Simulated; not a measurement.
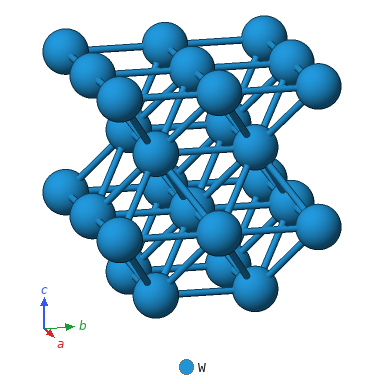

System: CO on a slab of content W. The picture shows the clean slab (repeated in the plane, vacuum cut away).

Structure:
```xyz
4
Lattice="2.8406 0.0000 0.0000 0.0000 2.8406 0.0000 0.0000 0.0000 23.0257" Properties=species:S:1:pos:R:3 pbc="T T T"
W     1.4203    1.4203    8.4999
W     0.0000    0.0000   10.5085
W     1.4203    1.4203   12.5271
W     0.0000    0.0000   14.5053
```

Calculation: adsorption at several starting sites on a slab cut from the named crystal, one adsorbate a surface cell, the lower planes held, the adsorption energy counts from the clean slab and the free, spin-polarised adsorbate, negative where bound, plane waves with PAW datasets, Γ-centred k mesh. Level: r2SCAN, no spin polarisation.

```csv
setting,value
crystal formula,W
crystal space group number,225
Miller index h,1
Miller index k,0
Miller index l,0
top plane,W
bottom plane,W
planes,4
surface cell,"(1, 1)"
slab thickness as cut,6.03 Å
vacuum,17 Å
surface area,8.069 Å²
wave cutoff,500 eV
k mesh,10×10×1
occupations,Gaussian
smearing width,0.1 eV
boundary,dipole corrected
adsorbate,CO
```

Sites are named by a rule of distances and placed in fractions of the cell vectors a and b; the slab's top layers relax too; key: 1 = top site at (0.00, 0.00); 2 = bridge site at (0.00, 0.50); 3 = hollow over site at (0.50, 0.50).

What does the calculation give for the adsorption energy of each starting site?

Among these starts the lowest is no. 3, at −1.805 eV; the next, no. 1, is 0.022 eV higher. In rising order: no. 3 (−1.805), no. 1 (−1.783), no. 2 (−1.659), in eV. The height over highest slab atom, in Å, is 2.027 for no. 1, 1.703 for no. 2 and 0.950 for no. 3. The dipole change, in e Å, is −0.087 for no. 1, −0.106 for no. 2 and −0.134 for no. 3.

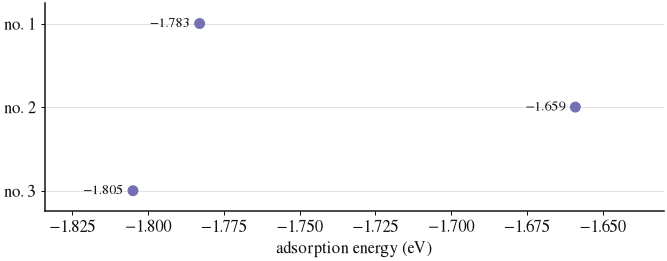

Keep in mind: no spin polarisation, a magnetic state may lie lower; xc potential rough in thin density.

Timing: 4 timed runs behind this (r2SCAN relaxation; inputs of 4 to 6 atoms) took 58 s to 1.7 min of wall time each, on 2 threads of Arm Neoverse V1 or Intel Xeon 6975P-C (Granite Rapids). Launch command: `dft run input.yaml --threads 2 --pin off --max-ram 5120MiB --backend cpu --events-out ev --progress --plain --runs-dir out`. The hosts were shared, so the times are rough. The program was a development build.
